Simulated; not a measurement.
# Sr2B3: from a guess to a relaxed structure

Where does this trial cell of Sr2B3 go when cell and atoms are let free?

Method: DFT PBE, scalar-relativistic, plane waves, PAW.

## Step 1: The starting structure

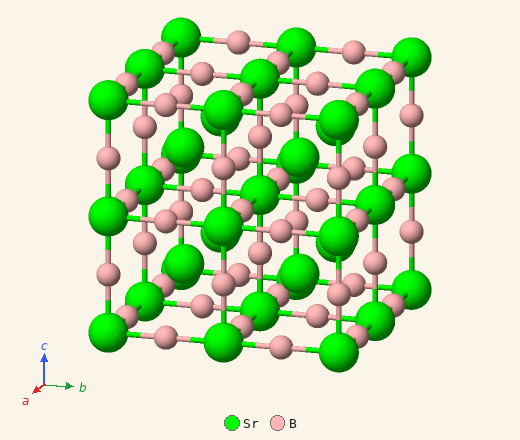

Start, viewed slightly off an axis; strontium green, boron pink. 2×2×2 cells are drawn. Atoms on the faces are drawn again on the opposite ones.

Structure file:

```cif
data_structure
_symmetry_space_group_name_H-M 'Pm-3m'
_symmetry_Int_Tables_number 221
_cell_length_a 4.3830
_cell_length_b 4.3830
_cell_length_c 4.3830
_cell_angle_alpha 90.000
_cell_angle_beta 90.000
_cell_angle_gamma 90.000
_cell_volume 84.20
loop_
_atom_site_label
_atom_site_type_symbol
_atom_site_symmetry_multiplicity
_atom_site_Wyckoff_symbol
_atom_site_fract_x
_atom_site_fract_y
_atom_site_fract_z
_atom_site_occupancy
Sr1 Sr 1 b 0.50000 0.50000 0.50000 1
Sr2 Sr 1 a 0.00000 0.00000 0.00000 1
B1 B 3 d 0.50000 0.00000 0.00000 1
```

Recipe of the guess: species swapped into a database cell of Tl2F3 (Pm-3m, No. 221), with Sr on the Tl sites and B on the F sites. The dimensions are guesses.

## Step 2: A first look at the guess

The input, input.yaml:

```yaml
crystal:
  lattice:
    - [4.38303185, 0.0, 0.0]
    - [0.0, 4.38303185, 0.0]
    - [0.0, 0.0, 4.38303185]
  atoms:
    - { symbol: Sr, position: [0.5, 0.5, 0.5] }
    - { symbol: Sr, position: [0.0, 0.0, 0.0] }
    - { symbol: B, position: [0.5, 0.0, 0.0] }
    - { symbol: B, position: [0.0, 0.5, 0.0] }
    - { symbol: B, position: [0.0, 0.0, 0.5] }
basis:
  ecutwfc: 420
kpoints:
  mp_grid: { grid: [4, 4, 4] }
hamiltonian:
  xc: pbe
scf:
  occupations: { method: gaussian, width: 0.1 }
  lower_state_search: "off"
output:
  forces: true
  stress: true
  eigenvalues: true
```

The run is started by

```console
$ dft run input.yaml --threads 1 --pin off --max-ram 2560MiB --backend cpu --events-out ev --progress --plain --runs-dir out
```

Log, cut to the lines that bear on the results:

```text
Warning: RAYON_NUM_THREADS=1 ignored (pool sized by the plan → 1); use --threads N
[...]
Pseudopotentials: kind: paw
Pseudopotential: Sr, paw, valence charge 10, recommended cutoff 420 eV (normal), Sr.paw
Pseudopotential: B, paw, valence charge 3, recommended cutoff 420 eV (normal), B.paw
Functional definition: PBE
[...]
Crystal: 5 atoms, lattice volume = 84.202 Å³
Basis set: ecut = 420 eV, 1647 PW (Γ), exchange–correlation on 60×60×60 points (8 copies of the dense FFT grid, shifted against one another)
Bands: 20, of which v1, the nominal top of the filled ones, is band 15 counted from 1 (14 counted from 0)
Symmetry: 48 space group operations
Space group: Pm-3m (ITA 221), of the structure as read, at distance tolerance 4.4e-5 Å
[...]
Fermi energy:    8.322124 eV
[...]
--- Forces (eV/Å), atoms counted from 1 ---
  atom   1  Sr    -0.00000000     0.00000000     0.00000000
  atom   2  Sr    -0.00000000     0.00000000     0.00000000
  atom   3  B      0.00000000    -0.00000000     0.00000000
  atom   4  B      0.00000000     0.00000000    -0.00000000
  atom   5  B     -0.00000000     0.00000000     0.00000000
[...]
--- Stress (GPa, compression-positive) ---
       17.523595      -0.000000       0.000000
        0.000000      17.523595       0.000000
        0.000000       0.000000      17.523595
  P = ⅓ Tr σ = 17.5236 GPa (175.236 kbar)
--- Band table (eV; the first three rows and the last of 10) ---
  k-point 0: bands = ["-25.7055", "-24.6586", "-7.8915", "-7.8915", "-7.8915", "-7.3726", "-7.3726", "-7.3726", "1.0201", "3.2483", "3.2483", "8.9789", "8.9789", "8.9789", "10.1186", "10.1186", "10.1186", "11.9225", "11.9225", "11.9225"]
[...]
```

Wall time 1.6 s (1 thread of Intel Xeon Platinum 8259CL at 2.50GHz (Skylake/Cascade Lake), shared host); peak memory 0.36 GiB.

Read-out: pressure 17.5 GPa, largest force 0.00 eV/Å, gap on this mesh none (metal). A guess like this is first relaxed loosely on the coarse mesh.

[end of part 1 of 3]
